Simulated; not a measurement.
# C2H (doublet): inputs that go wrong at distance C1–C2 = 0.974 Å

2 inputs are run for C2H (doublet) as typed; the log has to tell whether the result can be used and what must change.

The runs use an electronic-structure code, Gaussian basis; the settings change from run to run.

31 further runs of the same task are left out: 5 for a known fault of the program, 22 that didn't finish, 4 set aside as unsound or not needed. Runs told in other sessions of the task aren't counted.

### 1 The geometry

The geometry derives from a PBE0/def2-TZVP stationary point (not a proven minimum). One bond is set to the value named and the two fragments are kept rigid.

3 atoms, charge 0, spin multiplicity 2.

Atoms are counted from 1 here; the program's logs count them from 0.

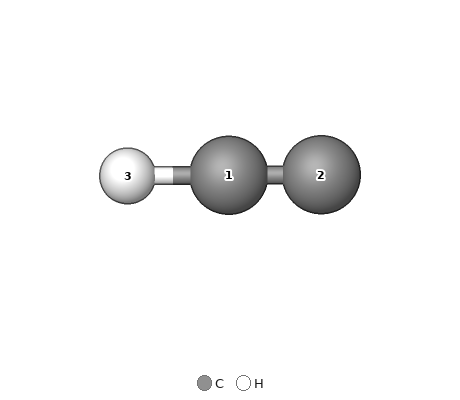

The geometry (carbon grey, hydrogen white); atoms are numbered from 1 in the order of the file.

Coordinates:

```
C     0.0000    0.0000   -0.0307
C     0.0000    0.0000   -1.0047
H     0.0000    0.0000    1.0353
```

### 2 Try 1

File in.yaml:

```yaml
crystal:
  periodic: [false, false, false]
  atoms:
    - {symbol: C, position_ang: [0.000000, 0.000000, -0.030672]}
    - {symbol: C, position_ang: [0.000000, 0.000000, -1.004672]}
    - {symbol: H, position_ang: [0.000000, 0.000000, 1.035345]}
basis:
  gaussian: {orbitals: 6-31G}
magnetization: {spin_polarized: false, initial_magnetization: 1}
correlation: {method: fic_mrcisd_q, electrons: valence, active_space: {window: {electrons: 3, orbitals: 2}, states: [{multiplicity: 2, weights: [1, 0.5, 1]}], root: 1}}
```

The run is started by

```bash
dft run in.yaml --threads 1 --pin off --events-out ev --progress --plain --max-ram 2393MiB
```

Log:

```text
Functional definition: HF
  name "HF"
  cite "Fock, Z. Phys. 61, 126 (1930) doi:10.1007/BF01340294"
  parent pbe
  exchange = exact_x
  correlation = 0
441 factors; integrals over basis functions are off by at most 3.7e-8 eV
mean field evaluation 1: about -2064.9461 eV, gradient 1.7e1 eV
mean field evaluation 2: about -2064.9679 eV, gradient 1.7e1 eV
mean field evaluation 4: about -2066.4076 eV, gradient 1.7e0 eV
mean field evaluation 8: about -2066.4200 eV, gradient 5.6e-3 eV
mean field -2066.41998447 eV, -75.9395337593 hartree, gradient 2.6e-6 eV, S^2 0.750000; 0 other end points of the search recorded, 0 dependent functions left out
reference -2066.41998447 eV, -75.9395337593 hartree; 7, 6 occupied and 13, 14 virtual orbitals, 441 factors
Error: 3 states are sought, and the space of determinants holds 2 states of this symmetry and spin
```

Run time: 0.12 s. Hardware: 1 thread of Arm Neoverse V1, shared host.

**Diagnosis.** The run stopped with an error. It says: «3 states are sought, and the space of determinants holds 2 states of this symmetry and spin». Cure: ask for fewer states or enlarge the space.

### 3 Try 2

File in.yaml:

```yaml
crystal:
  periodic: [false, false, false]
  atoms:
    - {symbol: C, position_ang: [0.000000, 0.000000, -0.030672]}
    - {symbol: C, position_ang: [0.000000, 0.000000, -1.004672]}
    - {symbol: H, position_ang: [0.000000, 0.000000, 1.035345]}
basis:
  gaussian: {orbitals: STO-3G}
magnetization: {spin_polarized: true, initial_magnetization: 9}
correlation: {method: ccsdt_q_b, electrons: valence, diis_vectors: 12}
```

Launched as before.

Log:

```text
Functional definition: HF
  name "HF"
  cite "Fock, Z. Phys. 61, 126 (1930) doi:10.1007/BF01340294"
  parent pbe
  exchange = exact_x
  correlation = 0
168 factors; integrals over basis functions are off by at most 2.4e-8 eV
mean field evaluation 1: about -1953.2666 eV, gradient 2.1e0 eV
mean field evaluation 2: about -1953.6026 eV, gradient 2.1e0 eV
mean field evaluation 4: about -1953.6063 eV, gradient 1.8e-1 eV
mean field evaluation 8: about -1953.6063 eV, gradient 8.3e-8 eV
mean field -1953.60633040 eV, -71.7937084403 hartree, gradient 8.3e-8 eV, S^2 24.750000; 0 other end points of the search recorded, 0 dependent functions left out
2 core orbitals not correlated: weight in the atoms' cores, before any rotation towards them, 1.000 or more for the frozen orbitals, at most 0.000 for the correlated occupied ones
reference -1953.60633040 eV, -71.7937084403 hartree; 9, 0 occupied and 0, 9 virtual orbitals, 168 factors
second order 0.00000000 eV of doubles, 0.00000000 eV of singles
cycle   1  0.00000000 eV  change     0.0e0 eV  update    0.0e0
perturbative correction 0.00000000 eV, 0.0000000000 hartree
Total energy: -1953.60633040 eV, -71.7937084403 hartree
```

Run time: 0.21 s. Hardware: 1 thread of Arm Neoverse V1, shared host.

Diagnosis: The run converged, which proves nothing about the input. Far too many unpaired electrons are asked for. Its energy belongs to the state of multiplicity 10, not to the doublet that was meant. To mend it, set initial_magnetization to that of the wanted state.

### 4 How the runs ended

| try | level | ended | cause | time |
| --- | --- | --- | --- | --- |
| 1 | MRCISD+Q(3,2)/6-31G | stopped by an error | 3 states are sought, and the space of determinants holds 2 states of this symmetry and spin | 0.12 s |
| 2 | CCSDT(Q)/B on UHF/STO-3G | converged | far too many unpaired electrons are asked for | 0.21 s |

1 stopped by an error, 1 converged. The input that converges on a wrong geometry or spin is the dangerous one: no error points at it, so geometry and ⟨S²⟩ have to be checked.
